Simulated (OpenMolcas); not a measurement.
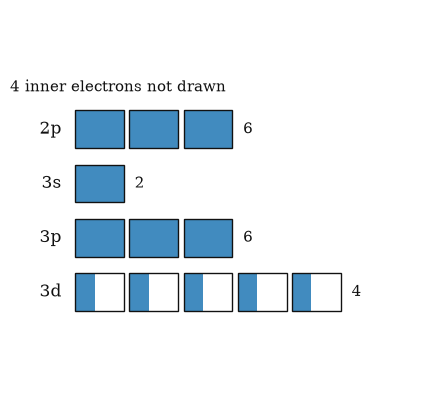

**Figure 1.** The outer shells of the leading configuration of the lowest level: a box for each of the 2l + 1 orbitals, shaded by the share of the shell that is filled, with the electron count at the right.

**Multiconfigurational calculation: Fe⁴⁺ (part 1 of 2)**

- system: Fe⁴⁺, among 6 point charges of −1 e at 1.99 Å, octahedron (Oh), whose field is part of the energies.
- method: state-averaged CASSCF, active space 4 electrons in the shell 3d, basis ANO-RCC-VDZP, DKH2 scalar Hamiltonian, spin-orbit coupling by RASSI with atomic mean-field integrals (OpenMolcas)

Key numbers:

- outcome: converged
- energy of the lowest spin-free term: −1273.88355 hartree
- energy of the lowest spin-orbit level: −1273.88554 hartree
- largest spread among components of a term: 0.0 cm⁻¹
- hardware: 1 thread of Arm Neoverse V1, 24 GiB of memory available, shared host
- wall time: 29 s

Notes:

Without dynamic correlation the splittings between terms come out too large, often by 20 to 50 %. To bear in mind: orbital doublet at a regular site, Jahn-Teller distortion not allowed for; point charges lack covalency, field too small at true ligand charges; small active space favours high spin, ground spin may be wrong.

The input:
```
&GATEWAY
Coord
1

Fe 0.0 0.0 0.0
Basis=ANO-RCC-VDZP
Group=XYZ
NoMove
AngMom=0.0 0.0 0.0
AMFI
XField
3 Angstrom 0
1.990000 0.000000 0.000000 -1.000000
0.000000 1.990000 0.000000 -1.000000
0.000000 0.000000 1.990000 -1.000000
&SEWARD
&RASSCF
FileOrb=start.orb
Symmetry=1
Spin=5
nActEl=4 0 0
Inactive=3 6
Ras2=5 0
CIRoot=5 5 1
SDav=5
CIMx=300
Iter=120 100
PrWF=0.3
OrbListing=Nothing
MaxOrb=0
>>> COPY $Project.JobIph JOB001
&RASSCF
FileOrb=start.orb
Symmetry=1
Spin=3
nActEl=4 0 0
Inactive=3 6
Ras2=5 0
CIRoot=45 45 1
SDav=45
CIMx=300
Iter=120 100
PrWF=0.3
OrbListing=Nothing
MaxOrb=0
>>> COPY $Project.JobIph JOB002
&RASSCF
FileOrb=start.orb
Symmetry=1
Spin=1
nActEl=4 0 0
Inactive=3 6
Ras2=5 0
CIRoot=50 50 1
SDav=50
CIMx=300
Iter=120 100
PrWF=0.3
OrbListing=Nothing
MaxOrb=0
>>> COPY $Project.JobIph JOB003
&RASSI
NrOfJobIphs=3 5 45 50
1 2 3 4 5
1 2 3 4 5 6 7 8 9 10 11 12 13 14 15 16 17 18 19 20 21 22 23 24 25 26 27
28 29 30 31 32 33 34 35 36 37 38 39 40 41 42 43 44 45
1 2 3 4 5 6 7 8 9 10 11 12 13 14 15 16 17 18 19 20 21 22 23 24 25 26 27
28 29 30 31 32 33 34 35 36 37 38 39 40 41 42 43 44 45 46 47 48 49 50
IphNames
JOB001
JOB002
JOB003
EJob
SpinOrbit
DIPRint=1.0
SOCoupling=1000.0
Subsets=2
Property=9
'ANGMOM' 1 'ANGMOM' 2 'ANGMOM' 3 'MLTPL  1' 1 'MLTPL  1' 2 'MLTPL  1' 3
'AMFI' 1 'AMFI' 2 'AMFI' 3
SOProperty=3
'ANGMOM' 1 'ANGMOM' 2 'ANGMOM' 3
```

The file start.orb holds starting orbitals from an earlier step. A driver script formed the levels outside the program, from RASSI's spin-orbit matrix and the active-space energies, averaged over the components of each term or state.

Launched with:
```bash
OMP_NUM_THREADS=1 MOLCAS_MEM=1689 MOLCAS_PROJECT=a pymolcas a.inp > a.log  # once for each step of the input, in one work folder
```

Output (extracts):
```
--- SEWARD ---
Basis set label: FE.ANO-RCC...5S4P2D1F.

      Electronic valence basis set:
      ------------------
      Associated Effective Charge  26.000000 au
      Associated Actual Charge     26.000000 au
      Nuclear Model: Point charge

      Shell  nPrim  nBasis  Cartesian Spherical Contaminant
         s      21       5        X
         p      15       4        X
         d      10       2                 X
         f       6       1                 X
                  Relativistic Douglas-Kroll-Hess integrals:
                    - DKH order of Hamiltonian: 2
                    - DKH order of Properties : 0
                  Atomic mean-field integrals
--- RASSCF ---
Wave function specifications:
      -----------------------------

      Number of closed shell electrons          18
      Number of electrons in active shells       4
      Max number of holes in RAS1 space          0
      Max nr of electrons in RAS3 space          0
      Number of inactive orbitals                9
      Number of active orbitals                  5
      Number of secondary orbitals              20
      Spin quantum number                      2.0
      State symmetry                             1
Orbital specifications:
      -----------------------

      Symmetry species                           1   2
                                                ag  au
      Frozen orbitals                            0   0
      Inactive orbitals                          3   6
      Active orbitals                            5   0
      RAS1 orbitals                              0   0
      RAS2 orbitals                              5   0
      RAS3 orbitals                              0   0
      Secondary orbitals                         7  13
      Deleted orbitals                           0   0
      Number of basis functions                 15  19
      Number of CSFs                             5
      Number of root(s) required                 5
      Iter CI   SX   CI       RASSCF       Energy    max ROT     max BLB   max BLB  Level Ln srch  Step   QN
          iter iter root      energy       change     param      element    value   shift minimum  type update
 Nr of preliminary CI iterations:   1
      Total energies have been shifted. Add                -1000.00 au
        1   1    5    0  -273.28967314    0.00E+00  -2.33E-01*   4  10 2 -6.49E-01*  0.00   0.00    SX    NO
        2   1    4    0  -273.86268562   -5.73E-01*  2.37E-02    6  12 2  2.37E-01*  0.00   0.00    SX    NO
        3   1    4    0  -273.87850911   -1.58E-02* -2.04E-02    6  12 2 -3.57E-02*  0.00   0.00    SX    NO
        4   1    4    0  -273.88015084   -1.64E-03*  8.57E-03    6  12 2  2.22E-02*  0.00   0.00    SX    NO
        5   1    4    0  -273.88047465   -3.24E-04*  2.75E-03    6  12 2 -9.67E-03*  0.00   0.68    QN   YES
        6   1    3    0  -273.88056479   -9.01E-05*  5.56E-05    4  11 1  9.39E-05   0.00   1.02    QN   YES
        7   1    2    0  -273.88056482   -2.63E-08* -6.83E-07    5  11 2  5.04E-06   0.00   1.00    QN   YES
        8   1    2    0  -273.88056482   -1.71E-11   4.55E-08    6  12 2  4.04E-07   0.00   1.08    QN   YES
      Convergence after  8 iterations
        9   1    2    0  -273.88056482   -1.36E-12   4.55E-08    3   9 1 -7.98E-09   0.00   1.08    QN   YES
      Natural orbitals and occupation numbers for root  1
      sym 1:   1.000000   1.000000   0.000000   1.000000   1.000000
      Natural orbitals and occupation numbers for root  2
      sym 1:   1.000000   1.000000   0.000000   1.000000   1.000000
      Natural orbitals and occupation numbers for root  3
      sym 1:   1.000000   1.000000   1.000000   1.000000   0.000000
::    RASSCF root number  1 Total energy:  -1273.88355267
::    RASSCF root number  2 Total energy:  -1273.88355267
::    RASSCF root number  3 Total energy:  -1273.87857292
::    RASSCF root number  4 Total energy:  -1273.87857292
::    RASSCF root number  5 Total energy:  -1273.87857292
--- RASSCF ---
Wave function specifications:
      -----------------------------

      Number of closed shell electrons          18
      Number of electrons in active shells       4
      Max number of holes in RAS1 space          0
      Max nr of electrons in RAS3 space          0
      Number of inactive orbitals                9
      Number of active orbitals                  5
      Number of secondary orbitals              20
      Spin quantum number                      1.0
      State symmetry                             1
Orbital specifications:
      -----------------------

      Symmetry species                           1   2
                                                ag  au
      Frozen orbitals                            0   0
      Inactive orbitals                          3   6
      Active orbitals                            5   0
      RAS1 orbitals                              0   0
      RAS2 orbitals                              5   0
      RAS3 orbitals                              0   0
      Secondary orbitals                         7  13
      Deleted orbitals                           0   0
      Number of basis functions                 15  19
      Number of CSFs                            45
      Number of root(s) required                45
      Iter CI   SX   CI       RASSCF       Energy    max ROT     max BLB   max BLB  Level Ln srch  Step   QN
          iter iter root      energy       change     param      element    value   shift minimum  type update
 Nr of preliminary CI iterations:   1
      Total energies have been shifted. Add                -1000.00 au
        1   1    3    0  -273.69381341    0.00E+00   1.40E-02    4  11 1 -1.72E-02*  0.00   0.00    SX    NO
        2   1    4    0  -273.69462459   -8.11E-04* -4.33E-03    6  10 2 -1.37E-02*  0.00   0.00    SX    NO
        3   1    4    0  -273.69472361   -9.90E-05* -2.12E-03    6  10 2  5.13E-03*  0.00   0.00    SX    NO
        4   1    3    0  -273.69474328   -1.97E-05* -9.49E-04    6  10 2 -2.41E-03*  0.00   0.00    SX    NO
        5   1    3    0  -273.69474733   -4.05E-06*  2.96E-04    6  10 2  1.09E-03*  0.00   0.69    QN   YES
        6   1    2    0  -273.69474837   -1.05E-06* -2.87E-07    6  10 2  9.40E-07   0.00   1.00    QN   YES
        7   1    1    0  -273.69474837   -6.82E-13  -3.07E-11    6   7 2  2.61E-08   0.00   1.03    QN   YES
      Convergence after  7 iterations
        8   1    1    0  -273.69474837    0.00E+00  -3.07E-11    6   7 2  2.61E-08   0.00   1.03    QN   YES
      Natural orbitals and occupation numbers for root  1
      sym 1:   0.983001   0.434042   0.323532   0.982934   1.276491
      Natural orbitals and occupation numbers for root  2
      sym 1:   1.275587   0.338162   0.419247   0.983140   0.983864
      Natural orbitals and occupation numbers for root  3
      sym 1:   1.275612   0.419733   0.337682   0.983088   0.983886
::    RASSCF root number  1 Total energy:  -1273.76282041
::    RASSCF root number  2 Total energy:  -1273.76282041
::    RASSCF root number  3 Total energy:  -1273.76282041
::    RASSCF root number  4 Total energy:  -1273.76134500
::    RASSCF root number  5 Total energy:  -1273.76134500
::    RASSCF root number  6 Total energy:  -1273.75822856
::    RASSCF root number  7 Total energy:  -1273.75822856
::    RASSCF root number  8 Total energy:  -1273.75822856
::    RASSCF root number  9 Total energy:  -1273.75728066
::    RASSCF root number 10 Total energy:  -1273.75728066
::    RASSCF root number 11 Total energy:  -1273.75728066
::    RASSCF root number 12 Total energy:  -1273.74620106
::    RASSCF root number 13 Total energy:  -1273.74620106
::    RASSCF root number 14 Total energy:  -1273.74620106
::    RASSCF root number 15 Total energy:  -1273.74338196
::    RASSCF root number 16 Total energy:  -1273.74140782
::    RASSCF root number 17 Total energy:  -1273.74140782
::    RASSCF root number 18 Total energy:  -1273.74140782
::    RASSCF root number 19 Total energy:  -1273.73781919
::    RASSCF root number 20 Total energy:  -1273.73781919
::    RASSCF root number 21 Total energy:  -1273.73781919
::    RASSCF root number 22 Total energy:  -1273.73077989
::    RASSCF root number 23 Total energy:  -1273.72851508
::    RASSCF root number 24 Total energy:  -1273.72851508
::    RASSCF root number 25 Total energy:  -1273.72851508
::    RASSCF root number 26 Total energy:  -1273.72798371
::    RASSCF root number 27 Total energy:  -1273.72798371
::    RASSCF root number 28 Total energy:  -1273.72421465
::    RASSCF root number 29 Total energy:  -1273.72421465
::    RASSCF root number 30 Total energy:  -1273.72421465
--- RASSCF ---
Wave function specifications:
      -----------------------------

      Number of closed shell electrons          18
      Number of electrons in active shells       4
      Max number of holes in RAS1 space          0
      Max nr of electrons in RAS3 space          0
      Number of inactive orbitals                9
      Number of active orbitals                  5
      Number of secondary orbitals              20
      Spin quantum number                      0.0
      State symmetry                             1
Orbital specifications:
      -----------------------

      Symmetry species                           1   2
                                                ag  au
      Frozen orbitals                            0   0
      Inactive orbitals                          3   6
      Active orbitals                            5   0
      RAS1 orbitals                              0   0
      RAS2 orbitals                              5   0
      RAS3 orbitals                              0   0
      Secondary orbitals                         7  13
      Deleted orbitals                           0   0
      Number of basis functions                 15  19
      Number of CSFs                            50
      Number of root(s) required                50
      Iter CI   SX   CI       RASSCF       Energy    max ROT     max BLB   max BLB  Level Ln srch  Step   QN
          iter iter root      energy       change     param      element    value   shift minimum  type update
 Nr of preliminary CI iterations:   1
      Total energies have been shifted. Add                -1000.00 au
        1   1    3    0  -273.60231468    0.00E+00   6.92E-03    4  11 1 -8.57E-03*  0.00   0.00    SX    NO
        2   1    4    0  -273.60252615   -2.11E-04*  2.08E-03    6  10 2 -7.00E-03*  0.00   0.00    SX    NO
        3   1    3    0  -273.60255103   -2.49E-05*  1.02E-03    6  10 2  2.55E-03*  0.00   0.00    SX    NO
        4   1    3    0  -273.60255588   -4.85E-06*  4.51E-04    6  10 2 -1.20E-03*  0.00   0.00    SX    NO
        5   1    3    0  -273.60255685   -9.77E-07*  1.40E-04    6  10 2  5.32E-04*  0.00   0.69    QN   YES
        6   1    2    0  -273.60255710   -2.46E-07*  1.06E-07    3  10 2 -2.45E-07   0.00   1.00    QN   YES
        7   1    1    0  -273.60255710   -1.82E-12  -2.87E-11    6   7 2  2.50E-08   0.00   1.00    QN   YES
      Convergence after  7 iterations
        8   1    1    0  -273.60255710   -6.82E-13  -2.87E-11    6   7 2  2.50E-08   0.00   1.00    QN   YES
      Natural orbitals and occupation numbers for root  1
      sym 1:   0.445914   1.151483   1.243175   0.277750   0.881678
      Natural orbitals and occupation numbers for root  2
      sym 1:   0.277750   1.032741   0.445914   0.941049   1.302546
      Natural orbitals and occupation numbers for root  3
      sym 1:   1.314692   0.217830   0.467414   0.815679   1.184385
::    RASSCF root number  1 Total energy:  -1273.70294362
::    RASSCF root number  2 Total energy:  -1273.70294362
::    RASSCF root number  3 Total energy:  -1273.70252189
::    RASSCF root number  4 Total energy:  -1273.70252189
::    RASSCF root number  5 Total energy:  -1273.70252189
::    RASSCF root number  6 Total energy:  -1273.70087423
::    RASSCF root number  7 Total energy:  -1273.69739224
::    RASSCF root number  8 Total energy:  -1273.69739224
::    RASSCF root number  9 Total energy:  -1273.69739224
::    RASSCF root number 10 Total energy:  -1273.69726703
::    RASSCF root number 11 Total energy:  -1273.69724918
::    RASSCF root number 12 Total energy:  -1273.69724918
::    RASSCF root number 13 Total energy:  -1273.69724918
::    RASSCF root number 14 Total energy:  -1273.69227125
::    RASSCF root number 15 Total energy:  -1273.69227125
::    RASSCF root number 16 Total energy:  -1273.69227125
::    RASSCF root number 17 Total energy:  -1273.68766699
::    RASSCF root number 18 Total energy:  -1273.68766699
::    RASSCF root number 19 Total energy:  -1273.68485640
::    RASSCF root number 20 Total energy:  -1273.68485640
::    RASSCF root number 21 Total energy:  -1273.68485640
::    RASSCF root number 22 Total energy:  -1273.68244115
::    RASSCF root number 23 Total energy:  -1273.65628610
::    RASSCF root number 24 Total energy:  -1273.64527880
::    RASSCF root number 25 Total energy:  -1273.64527880
::    RASSCF root number 26 Total energy:  -1273.63916549
::    RASSCF root number 27 Total energy:  -1273.63916549
::    RASSCF root number 28 Total energy:  -1273.63916549
::    RASSCF root number 29 Total energy:  -1273.60462727
::    RASSCF root number 30 Total energy:  -1273.60462727
```

(Continued in part 2.)
